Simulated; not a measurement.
**CH$_{3}$Cl$_{2}$FMoO$_{2}$: molecular dynamics (part 1 of 2)**

CH$_{3}$Cl$_{2}$FMoO$_{2}$, SMILES C[O][Mo](=[O])([F])([Cl])[Cl], computed with RKS revPBE-d3bjatm/def2-SVP.

The geometry comes from this level: PBE0-D4/def2-TZVP. Figures and captions count atoms from 1; the log counts them from 0 in places.

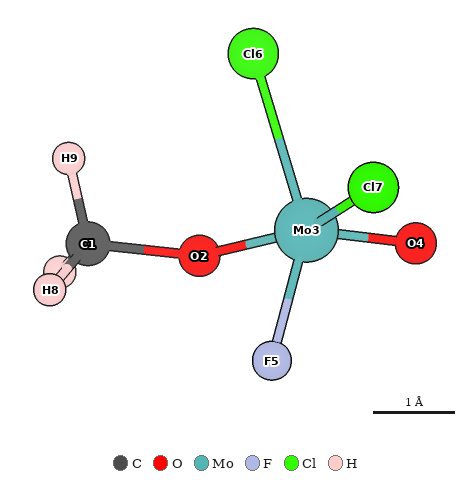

The structure as given in the input (ball-and-stick view, seen at a tilt; atoms are numbered from 1 in the order of the input). Sticks mark near contacts.

Input file:
```yaml
crystal:
  periodic: [false, false, false]
  atoms:
    - {symbol: C, position_ang: [0.232378, -1.711425, -0.012946]}
    - {symbol: O, position_ang: [-0.501792, -0.570500, -0.352288]}
    - {symbol: Mo, position_ang: [-0.324754, 1.242476, -0.152514]}
    - {symbol: O, position_ang: [-1.817560, 1.799791, -0.557801]}
    - {symbol: F, position_ang: [0.769430, 1.226707, -1.653698]}
    - {symbol: Cl, position_ang: [-0.323830, 0.813614, 2.109818]}
    - {symbol: Cl, position_ang: [0.795767, 3.164528, 0.378639]}
    - {symbol: H, position_ang: [1.227684, -1.674220, -0.466015]}
    - {symbol: H, position_ang: [0.331783, -1.751206, 1.078576]}
    - {symbol: H, position_ang: [-0.305806, -2.590766, -0.368871]}
basis:
  gaussian: {orbitals: def2-SVP}
hamiltonian: {xc: {name: revPBE}, dispersion: d3bjatm}
md: {timestep: 2 fs, n_steps: 30, ensemble: nvt_nose_hoover, temperature: 700, initial_velocities: maxwell_boltzmann, seed: 829}
```

Run on 4 threads of Arm Neoverse V2, 23 GiB of memory available, shared host.

Run as:
```bash
dft run in.yaml --threads 4 --pin off --events-out ev --progress --plain --max-ram 11315MiB
```

What the program printed:
```
Functional definition: revPBE
  name "revPBE"
  cite "Zhang & Yang, Phys. Rev. Lett. 80, 890 (1998) doi:10.1103/PhysRevLett.80.890"
  cite "Perdew, Burke & Ernzerhof, Phys. Rev. Lett. 77, 3865 (1996) doi:10.1103/PhysRevLett.77.3865"
  parameter kappa = 1.245
  parameter beta = 0.06672455060314922
  exchange = pbe_x(kappa = kappa, mu = beta*pi^2/3)
  correlation = pbe_c(beta = beta)
1459 factors; their error is unknown
mean field evaluation 1: about -34769.2115 eV, gradient 8.9e1 eV
mean field evaluation 2: about -34458.0911 eV, gradient 3.3e2 eV
mean field evaluation 4: about -34781.3662 eV, gradient 4.0e1 eV
mean field evaluation 8: about -34784.4019 eV, gradient 1.3e0 eV
mean field evaluation 16: about -34784.3368 eV, gradient 8.7e-3 eV
mean field -34784.33677342 eV, -1278.3007987530 hartree, gradient 1.8e-5 eV, S^2 0.000000; 0 other end points of the search recorded, 0 dependent functions left out
the calculation of the forces begins
reference -34784.33686100 eV, -1278.3008019713 hartree; 41, 41 occupied and 97, 97 virtual orbitals, 1459 factors
md step     0: t =     0.00 fs  T =   700.0 K  F+E_penalty+E_count = -34785.10017623 eV  E_kin = 0.723856 eV  conserved = -34784.37632024 eV  (35 SCF iters)
these checks for a lower state are left out or cut short: starts, cluster_reference, orbital_swaps, neighbouring_geometries, increment
1459 factors; their error is unknown
mean field -34784.04710479 eV, -1278.2901536273 hartree, gradient 1.8e-5 eV, S^2 0.000000; 0 other end points of the search recorded, 0 dependent functions left out
the calculation of the forces begins
reference -34784.04719214 eV, -1278.2901568370 hartree; 41, 41 occupied and 97, 97 virtual orbitals, 1459 factors
md step     1: t =     2.00 fs  T =   518.1 K  F+E_penalty+E_count = -34784.81079665 eV  E_kin = 0.535705 eV  conserved = -34784.27510535 eV  (36 SCF iters, 35 dispersion substeps)
[... from here on the SCF iterations and repeated set-up lines of each step are left out, up to the last step ...]
md step     2: t =     4.00 fs  T =   470.3 K  F+E_penalty+E_count = -34784.82150473 eV  E_kin = 0.486280 eV  conserved = -34784.33534669 eV  (36 SCF iters, 35 dispersion substeps)
md step     3: t =     6.00 fs  T =   359.8 K  F+E_penalty+E_count = -34784.67485431 eV  E_kin = 0.372046 eV  conserved = -34784.30313428 eV  (37 SCF iters, 35 dispersion substeps)
md step     4: t =     8.00 fs  T =   394.5 K  F+E_penalty+E_count = -34784.70905455 eV  E_kin = 0.407985 eV  conserved = -34784.30173091 eV  (37 SCF iters, 35 dispersion substeps)
md step     5: t =    10.00 fs  T =   609.1 K  F+E_penalty+E_count = -34784.96965820 eV  E_kin = 0.629865 eV  conserved = -34784.34107350 eV  (38 SCF iters, 35 dispersion substeps)
md step     6: t =    12.00 fs  T =   589.0 K  F+E_penalty+E_count = -34784.91474168 eV  E_kin = 0.609114 eV  conserved = -34784.30772580 eV  (35 SCF iters, 35 dispersion substeps)
md step     7: t =    14.00 fs  T =   478.9 K  F+E_penalty+E_count = -34784.83911721 eV  E_kin = 0.495175 eV  conserved = -34784.34684604 eV  (37 SCF iters, 35 dispersion substeps)
md step     8: t =    16.00 fs  T =   290.5 K  F+E_penalty+E_count = -34784.61088406 eV  E_kin = 0.300407 eV  conserved = -34784.31406049 eV  (37 SCF iters, 35 dispersion substeps)
md step     9: t =    18.00 fs  T =   186.3 K  F+E_penalty+E_count = -34784.49501549 eV  E_kin = 0.192694 eV  conserved = -34784.30643873 eV  (39 SCF iters, 35 dispersion substeps)
md step    10: t =    20.00 fs  T =   338.6 K  F+E_penalty+E_count = -34784.67076173 eV  E_kin = 0.350167 eV  conserved = -34784.32546934 eV  (37 SCF iters, 35 dispersion substeps)
md step    11: t =    22.00 fs  T =   407.6 K  F+E_penalty+E_count = -34784.75544051 eV  E_kin = 0.421454 eV  conserved = -34784.34009578 eV  (37 SCF iters, 35 dispersion substeps)
md step    12: t =    24.00 fs  T =   450.6 K  F+E_penalty+E_count = -34784.81366083 eV  E_kin = 0.466006 eV  conserved = -34784.35533710 eV  (38 SCF iters, 35 dispersion substeps)
md step    13: t =    26.00 fs  T =   410.5 K  F+E_penalty+E_count = -34784.75293718 eV  E_kin = 0.424519 eV  conserved = -34784.33781608 eV  (37 SCF iters, 35 dispersion substeps)
md step    14: t =    28.00 fs  T =   231.0 K  F+E_penalty+E_count = -34784.53817226 eV  E_kin = 0.238888 eV  conserved = -34784.31007438 eV  (38 SCF iters, 35 dispersion substeps)
md step    15: t =    30.00 fs  T =   290.0 K  F+E_penalty+E_count = -34784.61062740 eV  E_kin = 0.299918 eV  conserved = -34784.32278269 eV  (38 SCF iters, 35 dispersion substeps)
md step    16: t =    32.00 fs  T =   384.6 K  F+E_penalty+E_count = -34784.74714284 eV  E_kin = 0.397727 eV  conserved = -34784.36332399 eV  (37 SCF iters, 35 dispersion substeps)
md step    17: t =    34.00 fs  T =   421.5 K  F+E_penalty+E_count = -34784.70724359 eV  E_kin = 0.435864 eV  conserved = -34784.28764199 eV  (37 SCF iters, 35 dispersion substeps)
md step    18: t =    36.00 fs  T =   557.0 K  F+E_penalty+E_count = -34784.89980612 eV  E_kin = 0.575945 eV  conserved = -34784.34315504 eV  (38 SCF iters, 35 dispersion substeps)
md step    19: t =    38.00 fs  T =   347.4 K  F+E_penalty+E_count = -34784.62985455 eV  E_kin = 0.359280 eV  conserved = -34784.29277572 eV  (37 SCF iters, 35 dispersion substeps)
md step    20: t =    40.00 fs  T =   288.5 K  F+E_penalty+E_count = -34784.56606507 eV  E_kin = 0.298344 eV  conserved = -34784.29210834 eV  (37 SCF iters, 35 dispersion substeps)
md step    21: t =    42.00 fs  T =   400.3 K  F+E_penalty+E_count = -34784.72876719 eV  E_kin = 0.413951 eV  conserved = -34784.34175654 eV  (37 SCF iters, 35 dispersion substeps)
md step    22: t =    44.00 fs  T =   297.6 K  F+E_penalty+E_count = -34784.50950686 eV  E_kin = 0.307702 eV  conserved = -34784.23147321 eV  (36 SCF iters, 35 dispersion substeps)
md step    23: t =    46.00 fs  T =   536.1 K  F+E_penalty+E_count = -34784.90644601 eV  E_kin = 0.554354 eV  conserved = -34784.38523484 eV  (36 SCF iters, 35 dispersion substeps)
md step    24: t =    48.00 fs  T =   421.0 K  F+E_penalty+E_count = -34784.71667220 eV  E_kin = 0.435352 eV  conserved = -34784.31858439 eV  (36 SCF iters, 35 dispersion substeps)
md step    25: t =    50.00 fs  T =   284.7 K  F+E_penalty+E_count = -34784.55897079 eV  E_kin = 0.294353 eV  conserved = -34784.30505623 eV  (37 SCF iters, 35 dispersion substeps)
md step    26: t =    52.00 fs  T =   372.0 K  F+E_penalty+E_count = -34784.68431694 eV  E_kin = 0.384703 eV  conserved = -34784.34318893 eV  (36 SCF iters, 35 dispersion substeps)
md step    27: t =    54.00 fs  T =   249.1 K  F+E_penalty+E_count = -34784.52044720 eV  E_kin = 0.257616 eV  conserved = -34784.30951300 eV  (37 SCF iters, 35 dispersion substeps)
md step    28: t =    56.00 fs  T =   438.2 K  F+E_penalty+E_count = -34784.78854250 eV  E_kin = 0.453122 eV  conserved = -34784.38574877 eV  (37 SCF iters, 35 dispersion substeps)
md step    29: t =    58.00 fs  T =   604.3 K  F+E_penalty+E_count = -34784.92933084 eV  E_kin = 0.624881 eV  conserved = -34784.36050015 eV  (36 SCF iters, 35 dispersion substeps)
these checks for a lower state are left out or cut short: starts, cluster_reference, orbital_swaps, neighbouring_geometries, increment
1459 factors; their error is unknown
mean field evaluation 256: about -34784.0313 eV, gradient 1.9e-1 eV
mean field -34784.03145067 eV, -1278.2895783488 hartree, gradient 2.0e-5 eV, S^2 0.000000; 0 other end points of the search recorded, 0 dependent functions left out
the calculation of the forces begins
reference -34784.03153747 eV, -1278.2895815385 hartree; 41, 41 occupied and 97, 97 virtual orbitals, 1459 factors
1459 factors; their error is unknown
mean field evaluation 288: about -34784.0315 eV, gradient 2.9e-5 eV
mean field -34784.03145067 eV, -1278.2895783488 hartree, gradient 2.2e-5 eV, S^2 0.000000; 1 other end points of the search recorded, 0 dependent functions left out
the calculation of the forces begins
reference -34784.03153747 eV, -1278.2895815385 hartree; 41, 41 occupied and 97, 97 virtual orbitals, 1459 factors
md step    30: t =    60.00 fs  T =   493.0 K  F+E_penalty+E_count = -34784.77842971 eV  E_kin = 0.509834 eV  conserved = -34784.33078829 eV  (40 SCF iters, 35 dispersion substeps)
```

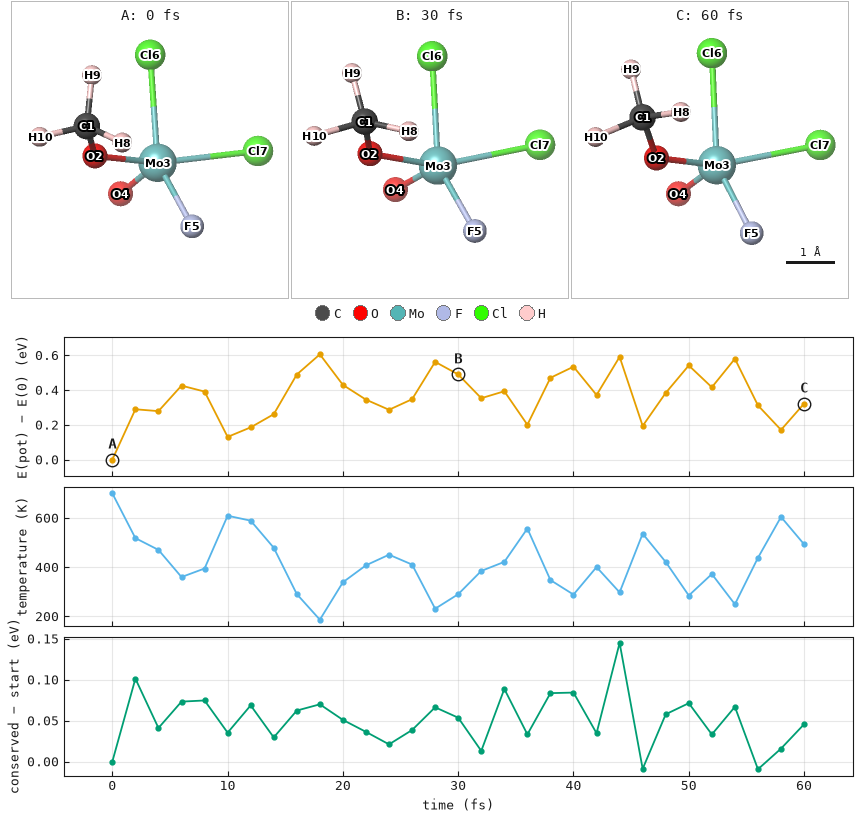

Frames of the molecular dynamics (ball-and-stick, seen at a tilt) above the curves, on which the letters mark them. The trajectory kept here has 31 frames over 60 fs. The temperature starts at 700 K, ranges from 186 to 700 K and averages 399 K over the second half. The potential energy ends 0.322 eV above its first value. The conserved quantity stays within 0.15 eV. After an unweighted best fit of the last frame on the first, the root-mean-square displacement is 0.25 Å, and H8 has moved furthest (0.41 Å).

```
Total energy: -34784.77851651 eV, -1278.3170325120 hartree
Atom 0 at     0.133047    -1.732148     0.177189 Å, force    -0.122311    -3.385274    -0.935590 eV/Å
Atom 1 at    -0.417058    -0.604839    -0.414955 Å, force    -0.147433    -0.442084     0.228109 eV/Å
Atom 2 at    -0.324185     1.222802    -0.210019 Å, force     1.233104     1.259695     0.827834 eV/Å
Atom 3 at    -1.856699     1.767737    -0.550959 Å, force    -0.494528     0.127983    -0.193256 eV/Å
Atom 4 at     0.697093     1.301405    -1.786109 Å, force    -0.082938     0.208943     0.145786 eV/Å
Atom 5 at    -0.287245     0.839842     2.146517 Å, force    -0.218254    -0.392527    -0.501539 eV/Å
Atom 6 at     0.821979     3.198313     0.508306 Å, force    -0.287815    -0.456620    -0.587054 eV/Å
Atom 7 at     1.264344    -1.790611     0.158187 Å, force    -0.598277     0.412013    -0.069949 eV/Å
Atom 8 at    -0.208460    -1.794701     1.247245 Å, force     0.050574     0.058461    -0.326003 eV/Å
Atom 9 at    -0.241545    -2.775862    -0.422634 Å, force     0.667879     2.609410     1.411663 eV/Å
Dipole moment:     0.095514    -0.819881     0.001543 e Å
```

Trajectory as extended XYZ (Å, eV, eV/Å), 20 of the 31 frames kept, from step=0 to step=30:
```
10
Properties=species:S:1:pos:R:3:forces:R:3 step=0 time_fs=0.0 energy=-34785.10018 temperature=700.0
C     0.2324   -1.7114   -0.0129   -0.1366   0.0920  -0.0951
O    -0.5018   -0.5705   -0.3523   -0.3393  -0.7006  -0.2228
Mo   -0.3248    1.2425   -0.1525    1.0746   0.0824   0.4339
O    -1.8176    1.7998   -0.5578   -1.6527   0.6185  -0.4591
F     0.7694    1.2267   -1.6537    0.4143  -0.0358  -0.6771
Cl   -0.3238    0.8136    2.1098   -0.0414  -0.1593   0.6764
Cl    0.7958    3.1645    0.3786    0.3222   0.6576   0.1576
H     1.2277   -1.6742   -0.4660    0.5580  -0.0014  -0.2279
H     0.3318   -1.7512    1.0786    0.0669  -0.0266   0.5910
H    -0.3058   -2.5908   -0.3689   -0.2660  -0.5268  -0.1770
10
Properties=species:S:1:pos:R:3:forces:R:3 step=2 time_fs=4.0 energy=-34784.82150 temperature=470.3
C     0.2498   -1.7274   -0.0109   -0.7105   0.0998   1.4807
O    -0.5255   -0.5968   -0.3390    0.0080   0.0614  -0.0132
Mo   -0.3212    1.2487   -0.1581    0.7676  -0.7230   0.0824
O    -1.8339    1.7776   -0.5422   -1.3665   0.6139  -0.3997
F     0.7774    1.2372   -1.6688    0.2206  -0.1101  -0.4271
Cl   -0.3208    0.8250    2.0960   -0.0402  -0.2254   0.8015
Cl    0.7963    3.1584    0.3969    0.3400   0.7443   0.0956
H     1.2847   -1.5675   -0.4724   -0.8454  -0.9173   0.5993
H     0.1951   -1.8772    1.1561    0.8349   0.7636  -1.2943
H    -0.4106   -2.5881   -0.2582    0.7914  -0.3072  -0.9252
10
Properties=species:S:1:pos:R:3:forces:R:3 step=3 time_fs=6.0 energy=-34784.67485 temperature=359.8
C     0.2598   -1.7299   -0.0017   -3.0843  -1.5662   0.6167
O    -0.5377   -0.6101   -0.3325    0.2272   0.3335  -0.0200
Mo   -0.3189    1.2515   -0.1608    0.2668  -0.9314  -0.1996
O    -1.8474    1.7687   -0.5359   -0.8406   0.4824  -0.2818
F     0.7822    1.2422   -1.6778    0.0970  -0.1346  -0.2610
Cl   -0.3194    0.8304    2.0903   -0.0302  -0.2464   0.8514
Cl    0.7971    3.1565    0.4062    0.3323   0.7511   0.0567
H     1.2682   -1.5603   -0.4438   -0.0759  -0.8744   0.2354
H     0.1679   -1.9020    1.1278    0.9153   0.7221  -0.5877
H    -0.4684   -2.6671   -0.2719    2.1923   1.4638  -0.4102
10
Properties=species:S:1:pos:R:3:forces:R:3 step=5 time_fs=10.0 energy=-34784.96966 temperature=609.1
C     0.2480   -1.7500    0.0177   -1.8200  -0.3053  -1.3706
O    -0.5599   -0.6336   -0.3199    0.5115   0.8500  -0.2221
Mo   -0.3142    1.2558   -0.1666   -0.9130  -1.2088  -0.6712
O    -1.8788    1.7542   -0.5250    0.4793   0.1570  -0.0316
F     0.7921    1.2513   -1.6970   -0.1724  -0.1590   0.0896
Cl   -0.3167    0.8402    2.0819   -0.0062  -0.2703   0.8898
Cl    0.7999    3.1552    0.4249    0.2863   0.7071  -0.0443
H     1.2609   -1.6353   -0.3773    0.4688  -0.2413  -0.1698
H     0.2097   -1.8816    1.0745    0.3937   0.1603   1.8534
H    -0.3349   -2.6507   -0.3377    0.7720   0.3104  -0.3231
```

Cost: the run behind this (10 atoms in its input) took 65 s of wall time on 4 threads of Arm Neoverse V2. The machine was shared, and the program was a development build.
